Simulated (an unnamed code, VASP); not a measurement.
# Pb12F23 (Fluorocronite): VASP beside the unnamed code

Aim: how closely do two programs agree when they are given the same cell, functional and k mesh? The structure shown is the end of the VASP relaxation below.

Main program and level: unnamed code; plane waves, with VASP 6.6.1 beside it; single point at PBEsol.

**1. The structure**

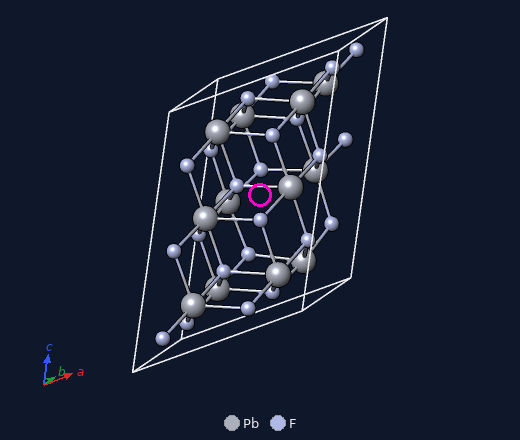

Start, viewed slightly off an axis; lead light grey, fluorine light blue. A ring marks the centre wherever it is empty.

The cell holds 35 atoms: 12 Pb and 23 F. Cell: a = 8.275 Å, b = 8.275 Å, c = 12.413 Å, α = 60.0°, β = 60.0°, γ = 60.0°. It derives from PbF2 (Fluorocronite). Nearest the centre at fractional (0.250, 0.250, 0.333): F25 at 1.41 Å, Pb5 at 2.14 Å, Pb8 at 2.14 Å, F28 at 3.21 Å, F30 at 3.21 Å, F31 at 3.22 Å, F27 at 3.22 Å, F15 at 3.27 Å. The cell carries charge +1.

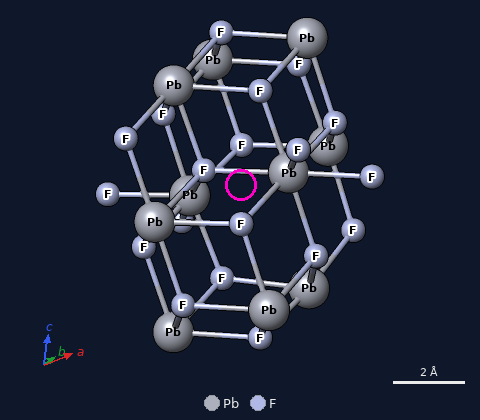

The atoms within 5 Å of the centre. A ring marks the centre wherever it is empty.

**2. VASP: relaxation, PBEsol**

This run makes the geometry at which the two programs are then compared.

Lines of VASP's logs that name or quote its potential files are left out.

The input, INCAR:

```
SYSTEM = Pb12F23
PREC = Normal
ENCUT = 400
EDIFF = 1E-05
NELM = 120
ISMEAR = 0
SIGMA = 0.05
LREAL = Auto
ALGO = Fast
GGA = PS
NELECT = 208
LORBIT = 11
LWAVE = .FALSE.
LCHARG = .FALSE.
NCORE = 6
IBRION = 2
NSW = 60
ISIF = 2
EDIFFG = -0.05
POTIM = 0.4
MAXMIX = 40
ISYM = 0
```

The input, POSCAR:

```
Pb12F23
1.0
    0.0000000000      5.8514291068      5.8514291068
    5.8514291068      0.0000000000      5.8514291068
    8.7771436602      8.7771436602      0.0000000000
Pb F
12 23
Direct
    0.0013782463     -0.0002488228      0.0009533457
    0.0045371611     -0.0030114669      0.3323715444
    0.0025338147     -0.0012877178      0.6663016191
    0.0004802292      0.5013884185     -0.0002553886
    0.0001562436      0.4981958878      0.3328579569
   -0.0014553382      0.5004557303      0.6677274048
    0.5009106466     -0.0008828169     -0.0011931477
    0.5044030116     -0.0009620597      0.3333467051
    0.5011063573     -0.0017037228      0.6616247034
    0.5014580290      0.4992847705     -0.0004852027
    0.4938349001      0.5048744579      0.3349094987
    0.4987473056      0.5035190241      0.6689754032
    0.3733480889      0.3772243003      0.5806792281
    0.3715485478      0.3761162051      0.9161709345
    0.3733406141      0.8763235023      0.2489535031
    0.3740323929      0.8742371182      0.5840594931
    0.3760566089      0.8750400405      0.9179929145
    0.8767917717      0.3714943222      0.2504726618
    0.8732286706      0.3798969494      0.5820719958
    0.8723637467      0.3765633548      0.9155787127
    0.8736951921      0.8729477198      0.2514914667
    0.8764359021      0.8719687624      0.5828308476
    0.8730777799      0.8712867169      0.9196788226
    0.1261496884      0.1228333743      0.0853574108
    0.1281043783      0.1227618939      0.4163111783
    0.1203465777      0.1245886142      0.7523156572
    0.1257511096      0.6268989228      0.0818167092
    0.1198394741      0.6260754962      0.4163908898
    0.1235571604      0.6242545080      0.7525108367
    0.6265637662      0.1250372251      0.0833061268
    0.6237787857      0.1258970941      0.4180652494
    0.6233999406      0.1189067105      0.7534723700
    0.6228574575      0.6222707447      0.0848368905
    0.6247921024      0.6281557067      0.4153212265
    0.6284411917      0.6257247773      0.7492306353
```

The input, KPOINTS:

```
Automatic mesh
0
Gamma
2 2 1
0 0 0
```

The projector-augmented-wave data sets are Pb and F (PBE family, release 64).

Launch:

```sh
$ mpirun -np 6 vasp_std
```

Numbers of over 12 decimals in the logs are rounded to 6 here.

The program printed:

```text
[banner, memory and clock lines left out]
running    6 mpi-ranks, on    1 nodes
[...]
|                                                                             |
|           W    W    AA    RRRRR   N    N  II  N    N   GGGG   !!!           |
|           W    W   A  A   R    R  NN   N  II  NN   N  G    G  !!!           |
|           W    W  A    A  R    R  N N  N  II  N N  N  G       !!!           |
|           W WW W  AAAAAA  RRRRR   N  N N  II  N  N N  G  GGG   !            |
|           WW  WW  A    A  R   R   N   NN  II  N   NN  G    G                |
|           W    W  A    A  R    R  N    N  II  N    N   GGGG   !!!           |
|                                                                             |
|     For optimal performance we recommend to set                             |
|       NCORE = 2 up to number-of-cores-per-socket                            |
|     NCORE specifies how many cores store one orbital (NPAR=cpu/NCORE).      |
|     This setting can greatly improve the performance of VASP for DFT.       |
[...]
RMM:   7    -0.178675390317E+03   -0.14825E+00   -0.12126E+01  1050   0.546E+00    0.172E+01
RMM:   8    -0.178480141339E+03    0.19525E+00   -0.17705E+00   993   0.396E+00    0.694E+00
RMM:   9    -0.178545199670E+03   -0.65058E-01   -0.69215E-01  1146   0.155E+00    0.272E+00
[...]
RMM:  14    -0.178551347508E+03   -0.10214E-03   -0.59485E-04   996   0.556E-02    0.556E-02
RMM:  15    -0.178551377041E+03   -0.29533E-04   -0.20506E-04  1070   0.263E-02    0.312E-02
RMM:  16    -0.178551376279E+03    0.76240E-06   -0.64697E-05   852   0.228E-02
   1 F= -.17855138E+03 E0= -.17855138E+03  d E =-.178551E+03
[... from here on, the cycles between the ionic steps are left out ...]
   2 F= -.17879100E+03 E0= -.17879100E+03  d E =-.239622E+00
   3 F= -.17893180E+03 E0= -.17893180E+03  d E =-.380423E+00
   4 F= -.17896903E+03 E0= -.17896903E+03  d E =-.372287E-01
   5 F= -.17898996E+03 E0= -.17898996E+03  d E =-.581599E-01
   6 F= -.17899985E+03 E0= -.17899985E+03  d E =-.988682E-02
   7 F= -.17900271E+03 E0= -.17900271E+03  d E =-.127544E-01
   8 F= -.17900557E+03 E0= -.17900557E+03  d E =-.285633E-02
 trial-energy change:   -0.002856  1 .order   -0.002859   -0.003657   -0.002060
 step:   4.6046(harm=  4.6046)  dis= 0.00987  next Energy=  -179.006901 (dE=-0.419E-02)
 reached required accuracy - stopping structural energy minimisation
```

Parts of OUTCAR (step 2):

```text
  Total      -34.5295021    -34.5175563    -34.3599871      0.1582734      0.0601552      0.0288674
  in kB      -92.0436434    -92.0118001    -91.5917752      0.4219019      0.1603529      0.0769503
  external PRESSURE =     -91.8824062 kB  Pullay stress =       0.0000000 kB

 POSITION                                       TOTAL-FORCE (eV/Angst)
 -----------------------------------------------------------------------------------
     14.62304      8.77911      5.84810         0.012950      0.000004     -0.003987
      8.77967      2.93161      5.85123        -0.001186     -0.008465      0.010686
     11.69811      5.85120      5.84815         0.005021     -0.005134     -0.019689
      2.94307      5.85167      8.77173        -0.013325      0.004355     -0.017648
      5.90528      8.73244      8.71704         0.007630     -0.008816     -0.009057
      8.75815      5.85613      2.93797         0.013615     -0.006325      0.000452
      5.84031      2.93516      8.76841         0.020686     -0.006173     -0.006776
      8.72824      5.90914      8.73326        -0.016414      0.004801     -0.035004
      5.85153      8.75198      2.94306         0.008448      0.018996     -0.002748
     11.63019     11.63543      5.93172        -0.011376     -0.009660      0.014072
      5.90803      5.89377      5.90151        -0.005606      0.017805      0.024924
      8.81246      8.80680      5.79237        -0.031680     -0.018599     -0.004041
      7.31230      7.30185      4.43296         0.004080      0.012148     -0.017676
     10.23274     10.23033      4.41715         0.021510      0.027119     -0.029103
[...]
-----------------------------------------------------------------------------------
    total drift:                               -0.016939     -0.016126     -0.018531

  FREE ENERGIE OF THE ION-ELECTRON SYSTEM (eV)
  ---------------------------------------------------
  free  energy   TOTEN  =      -179.0055702141 eV

  energy  without entropy=     -179.0055702141  energy(sigma->0) =     -179.00557021

 reached required accuracy - stopping structural energy minimisation

[... 3 further parts left out ...]
[key lines of the parts left out:]
E-fermi :   0.9608
```

**3. The unnamed code: single point, PBEsol**

The unnamed code runs on its default PAW (the set named soft_2) files.

The same cell, functional, mesh and smearing now go to the unnamed code, which takes its cutoff from its data sets.

The input, input.yaml:

```yaml
crystal:
  lattice:
    - [0.0, 5.85142911, 5.85142911]
    - [5.85142911, 0.0, 5.85142911]
    - [8.77714366, 8.77714366, 0.0]
  atoms:
    - { symbol: Pb, position: [0.00035627, 0.99907428, 0.99998624] }
    - { symbol: Pb, position: [0.00027159, 0.9996947, 0.33382419] }
    - { symbol: Pb, position: [0.00010547, 0.99933418, 0.66657002] }
    - { symbol: Pb, position: [0.99807517, 0.50100018, 0.00131031] }
    - { symbol: Pb, position: [0.98644238, 0.50328566, 0.33727833] }
    - { symbol: Pb, position: [0.00307245, 0.49902282, 0.6651538] }
    - { symbol: Pb, position: [0.50101124, 0.99749541, 0.00040249] }
    - { symbol: Pb, position: [0.50536024, 0.98714065, 0.33633457] }
    - { symbol: Pb, position: [0.49932413, 0.00364076, 0.66425077] }
    - { symbol: Pb, position: [0.50730867, 0.50641292, 0.98744491] }
    - { symbol: Pb, position: [0.50306141, 0.50549738, 0.33611682] }
    - { symbol: Pb, position: [0.49446949, 0.49543689, 0.67373259] }
    - { symbol: F, position: [0.37789992, 0.37968607, 0.57998284] }
    - { symbol: F, position: [0.37723577, 0.37764834, 0.91407396] }
    - { symbol: F, position: [0.37941775, 0.86858325, 0.25549353] }
    - { symbol: F, position: [0.38019775, 0.87038564, 0.58033859] }
    - { symbol: F, position: [0.37867488, 0.87233815, 0.91509691] }
    - { symbol: F, position: [0.86752088, 0.37914408, 0.25586862] }
    - { symbol: F, position: [0.87032361, 0.38104789, 0.57940888] }
    - { symbol: F, position: [0.8721772, 0.37875117, 0.9145436] }
    - { symbol: F, position: [0.86897863, 0.8677002, 0.25577094] }
    - { symbol: F, position: [0.87469565, 0.87429109, 0.58262426] }
    - { symbol: F, position: [0.87436637, 0.87313075, 0.918004] }
    - { symbol: F, position: [0.12497573, 0.12346327, 0.08499451] }
    - { symbol: F, position: [0.13079305, 0.12910517, 0.41233441] }
    - { symbol: F, position: [0.12436209, 0.12488071, 0.75056879] }
    - { symbol: F, position: [0.12774865, 0.62033445, 0.08717451] }
    - { symbol: F, position: [0.1310128, 0.62067336, 0.41115678] }
    - { symbol: F, position: [0.12482134, 0.62343966, 0.75153428] }
    - { symbol: F, position: [0.62035894, 0.12840455, 0.0879907] }
    - { symbol: F, position: [0.62027046, 0.13117189, 0.41228487] }
    - { symbol: F, position: [0.62273349, 0.1246461, 0.75118471] }
    - { symbol: F, position: [0.61867563, 0.61942511, 0.08832321] }
    - { symbol: F, position: [0.62817637, 0.6290892, 0.40871706] }
    - { symbol: F, position: [0.62131607, 0.62174981, 0.75617522] }
total_charge: 1
hamiltonian:
  xc: pbesol
  pseudopotentials: { kind: paw }
kpoints:
  mp_grid: { grid: [2, 2, 1] }
scf:
  occupations: { method: gaussian, width: 0.05 }
  n_extra_bands: 12
output:
  forces: true
  eigenvalues: true
```

Launch:

```sh
$ dft run input.yaml --threads 8 --pin off --max-ram 18432MiB --backend cpu --events-out ev --progress --plain --runs-dir out
```

The program printed:

```text
scf.n_extra_bands = 12 over 164 filled bands (N_el = 328.0): the run solves 176 bands
Engine: dft, aarch64-unknown-linux-gnu
Pseudopotentials: kind: paw
Pseudopotential: Pb, paw, valence charge 14, recommended cutoff 420 eV (normal), Pb.paw
Pseudopotential: F, paw, valence charge 7, recommended cutoff 420 eV (normal), F.paw
Functional definition: PBEsol
  exchange = pbesol_x
  correlation = pbesol_c
Crystal: 35 atoms, lattice volume = 601.045 Å³
Basis set: ecut = 420 eV, 11723 PW (Γ), exchange–correlation on 120×120×180 points (8 copies of the dense FFT grid, shifted against one another)
Bands: 176, of which v1, the nominal top of the filled ones, is band 164 counted from 1 (163 counted from 0)
Symmetry: 1 space group operations
Space group: P1 (ITA 1), of the structure as read, at distance tolerance 8.4e-5 Å
k-points: 4
Non-local potential: Pb, projectors of the file, l = 0: 2, l = 1: 2, l = 2: 2, l = 3: 2
Non-local potential: F, projectors of the file, l = 0: 2, l = 1: 2, l = 2: 1
PAW form: soft (Blöchl's): semilocal exchange-correlation on the pseudo side does not see the compensation charge
PAW frozen core: Pb, regenerated for the run's functional, and the local potential with it (the file was generated under x = pbe(κ = 0.804, μ = 0.219515), c = pbe(β = 0.066725))
PAW frozen core: F, regenerated for the run's functional, and the local potential with it (the file was generated under x = pbe(κ = 0.804, μ = 0.219515), c = pbe(β = 0.066725))
PAW one-centre angular grid: Pb, 590 points (default); XC on 64 Gauss nodes
PAW one-centre angular grid: F, 110 points (default); XC on 64 Gauss nodes
Initial density: superposition of atomic densities (neutral atoms scaled as one to the charged cell's electrons: chi_scale 0, normalization atom), corrected by the library's trained network
Initial wavefunctions: pseudopotential atomic-orbital guess
Functional: x = pbesol(κ = 0.804, μ = 0.123457), c = pbesol(β = 0.046)
SCF iter   1: F=—  HF=-159493.092409 eV  |F-HF|=—  |Δ(HF+E_count)|=         —  Δρ=7.26e-3  dr2=3.24e-1  ethr=1.77e-3  ⟨swp⟩=6.0  Hψ=2796  notcnv=0
preconditioner: auto → Resta (q_TF=auto, 2.466 Å⁻¹)  ε∞=4.5  [insulator: Δε(μ)=3.685 eV  Ē_g=14.708 eV  σ=0.050 eV  W_gap=1.00  n_scr=148 (ndim 8)  ℏωp=27.4 eV  f_vac=0.131  D(μ)=0.00/eV (n_scr^D=0)  ε∞_Penn≈4.5]
SCF iter   2: F=—  HF=-159493.027570 eV  |F-HF|=—  |Δ(HF+E_count)|=   6.48e-2  Δρ=2.38e-3  dr2=5.01e-2  ethr=9.87e-5  ⟨swp⟩=2.0  Hψ=1168  notcnv=0  defer=23
SCF iter   3: F=—  HF=-159493.018801 eV  |F-HF|=—  |Δ(HF+E_count)|=   8.77e-3  Δρ=8.34e-4  dr2=1.80e-2  ethr=1.53e-5  ⟨swp⟩=2.0  Hψ=951  notcnv=0  defer=23
SCF iter   4: F=—  HF=-159493.017013 eV  |F-HF|=—  |Δ(HF+E_count)|=   1.79e-3  Δρ=4.28e-4  dr2=2.15e-3  ethr=5.48e-6  ⟨swp⟩=2.0  Hψ=1245  notcnv=0  defer=23
SCF iter   5: F=—  HF=-159493.017848 eV  |F-HF|=—  |Δ(HF+E_count)|=   8.35e-4  Δρ=4.05e-4  dr2=7.57e-4  ethr=6.57e-7  ⟨swp⟩=2.0  Hψ=1318  notcnv=0  defer=23
SCF iter   6: F=—  HF=-159493.017891 eV  |F-HF|=—  |Δ(HF+E_count)|=   4.25e-5  Δρ=1.53e-4  dr2=1.31e-4  ethr=2.31e-7  ⟨swp⟩=2.0  Hψ=1329  notcnv=0  defer=23
SCF iter   7: F=—  HF=-159493.017999 eV  |F-HF|=—  |Δ(HF+E_count)|=   1.09e-4  Δρ=3.86e-5  dr2=1.17e-5  ethr=4.00e-8  ⟨swp⟩=2.0  Hψ=1256  notcnv=0  defer=23
SCF iter   8: F=—  HF=-159493.018672 eV  |F-HF|=—  |Δ(HF+E_count)|=   6.72e-4  Δρ=2.43e-5  dr2=2.49e-6  ethr=3.56e-9  ⟨swp⟩=2.0  Hψ=1303  notcnv=0  defer=23
SCF iter   9: F=—  HF=-159493.018673 eV  |F-HF|=—  |Δ(HF+E_count)|=   9.16e-7  Δρ=7.59e-6  dr2=3.05e-7  ethr=7.59e-10  ⟨swp⟩=2.2  Hψ=1320  notcnv=0  defer=23
SCF iter  10: F=-159493.018673 eV  HF=-159493.018673 eV  |F-HF|=1.72e-8  |Δ(HF+E_count)|=   2.38e-7  Δρ=2.00e-6  dr2=3.29e-8  ethr=3.05e-11  ⟨swp⟩=9.2  Hψ=3573  notcnv=0
SCF 1 converged in 10 iterations: F = -159493.018673 eV  dr2 = 3.29e-8
  greatest PAW one-centre occupation: 0.984 electrons in one spin orbital (limit 2), on the Pb atom at site 10 (counted from 0), in its partial waves of l = 2
SCF converged after 10 iterations
Free energy (F): -159493.018673 eV
Harris-Foulkes:  -159493.018673 eV  (|F-HF|=1.72e-8)
Internal energy: -159493.018673 eV  (E = F + TS)
E sigma→0 (E₀):  -159493.018673 eV
Fermi energy:    7.163525 eV
--- Per-component energies (eV) ---
  E_band       = -1392.060377
  E_kinetic    = 8161.625593
  E_local      = -26651.383855  (includes V_loc(G=0)·N_el)
  E_nonlocal   = 5922.618379
  E_hartree    = 10271.948821
  E_xc         = -4442.082273
  E_vxc        = -3927.647309  (∫ρ·V_xc dr)
  E_paw        = -127464.551133  (= ΣΔE_a)
  E_vpaw       = -5441.223486  (= ΣTr[D̂ρ^β])
  E_aug_tail   = 0.046815  (compensation charges beyond the density's cutoff)
  E_ewald      = -25292.962599
  E_core_change = 1.721580  (= ΣΔE_core)
  E_smearing   = -0.000000  (= −TS)
  E_closure    = 0.000000  (closes the sum)
  E_deformation_potential = 13.189046  (in the stress; not in F)
  Σ components = -159493.018673   (vs F -159493.018673, Δ=0.00e0)
--- Forces (eV/Å), atoms counted from 1 ---
  atom   1  Pb     0.02353155     0.00625625    -0.00694707
  atom   2  Pb     0.00682794    -0.00183519    -0.00613876
  atom   3  Pb    -0.00863019    -0.02175532     0.00631588
  atom   4  Pb    -0.01387388     0.01134561    -0.02831584
  atom   5  Pb    -0.05368070     0.04901749     0.04721205
  atom   6  Pb     0.00005793    -0.01732592     0.01278702
  atom   7  Pb     0.03333145     0.00439496    -0.00807531
  atom   8  Pb     0.05927249    -0.05728233     0.01381536
  atom   9  Pb    -0.00028748     0.01103793     0.00973202
  atom  10  Pb     0.05435122     0.04948744    -0.04881495
  atom  11  Pb    -0.07199485    -0.03542740    -0.04429464
  atom  12  Pb    -0.03459356    -0.01772926     0.01860805
  atom  13  F      0.01422766     0.02304952    -0.00670117
  atom  14  F      0.02492138     0.03134186    -0.03513210
  atom  15  F      0.00509211    -0.00708607     0.00509302
  atom  16  F      0.00951910    -0.00093652    -0.01144560
  atom  17  F     -0.00236851    -0.02779686     0.00658642
  atom  18  F     -0.01222324     0.00658410     0.00870882
  atom  19  F      0.00955103     0.02545752    -0.02153148
  atom  20  F     -0.02133250     0.00630853     0.01016997
  atom  21  F      0.00577168    -0.00385741     0.01340600
  atom  22  F     -0.00492612    -0.00643686     0.01705801
  atom  23  F      0.00274694    -0.00690504     0.01380599
  atom  24  F      0.00509493    -0.00246249    -0.00866218
[...]
atom  28  F     -0.00324731     0.00187680     0.00355446
  atom  29  F      0.01799961    -0.02469530    -0.02648389
  atom  30  F      0.00570154    -0.01800241     0.01663796
  atom  31  F     -0.01222079    -0.01451065     0.00903320
  atom  32  F     -0.01291672     0.02850623    -0.00966282
  atom  33  F     -0.01540346    -0.01235070    -0.00113338
  atom  34  F      0.00280393     0.00929836    -0.00671994
  atom  35  F     -0.00094826     0.00082969     0.02121707
  max |Σ_I F_I| component: 5.50e-6 eV/Å
--- Band table (eV) ---
  k-point 0: bands = [... 160 lower, 5.2062, 5.2213, 5.2480, 5.2969, 9.0068, 9.8033, 10.0138, 10.1456, ... 8 higher]
  k-point 1: bands = [... 160 lower, 5.2108, 5.2440, 5.3130, 5.3202, 9.4493, 10.1287, 10.2624, 10.3701, ... 8 higher]
  k-point 2: bands = [... 160 lower, 5.2102, 5.2438, 5.3161, 5.3191, 9.4489, 10.1273, 10.2607, 10.3692, ... 8 higher]
  k-point 3: bands = [... 160 lower, 5.2572, 5.2767, 5.2776, 5.3029, 9.5032, 10.1668, 10.3857, 10.4160, ... 8 higher]
```

The job ended after 8.9 s (8 threads of Arm Neoverse N1, shared host; peak memory 2.2 GiB; 65 s of CPU time).

In the SCF lines HF is the Harris–Foulkes energy and dr2 the Hartree energy of the density residual, in eV; the loop may stop once dr2 is under the threshold and the program's other checks hold. Hψ counts applications of the Hamiltonian.

**4. Side by side**

Known differences besides the PAW data sets themselves: the data sets hold 328 valence electrons in the unnamed code (default PAW (the set named soft_2) files) and 208 in VASP; the cutoff is 420 eV in the unnamed code and 400 eV in VASP (PREC = Normal, projectors in real space); the unnamed code makes its cores anew for this functional, VASP keeps those of its PBE data sets; VASP leaves aspherical gradient terms in its spheres out (LASPH is not set), the unnamed code keeps them. Total energies have different zeros and are not compared.

Both answers:

```tsv
quantity	unnamed code	VASP	difference
gap on the k mesh (eV)	3.687	3.675	+0.011
```

At this near-relaxed geometry the largest component of a force difference is 76 meV/Å.

**5. Further runs**

The difference is large enough to ask for its cause, so further runs change the set-up of one program at a time, as the table lists.

```tsv
run	r.m.s. force difference (meV/Å)
as above	22
cores kept as stored, as VASP does, whose cores stay as stored	23
norm-conserving potentials (cutoff 1143 eV)	21
```

Wall times of the further runs, in the table's order: the unnamed code 12 s and the unnamed code 39 s, on 8 threads of Arm Neoverse N1, shared host.

**6. Summary of results**

* r.m.s. force difference (single point, PBEsol): 22 meV/Å

The r.m.s. force difference is 22 meV/Å (single point, PBEsol), beyond the 12 meV/Å picked in this series as the mark of a large difference. For single point, PBEsol: no further run halves the r.m.s. force difference; only the unnamed code's side was varied. 1 further run on this material is not shown. How closely two codes agree says nothing of how well the functional describes the real material.

[Lines on the potential files, build, host, timing and source positions are cut from VASP's logs without a mark.]

[Logs are printed without paths, hosts, clocks, repeated set-up lines and the standing remarks that a program may print on its own settings, such as how far it seeks lower states.]

[Hosts, paths, dates, database ids (printed as entryN), source tags and the programs' standing remarks are cut or masked in the printed files.]
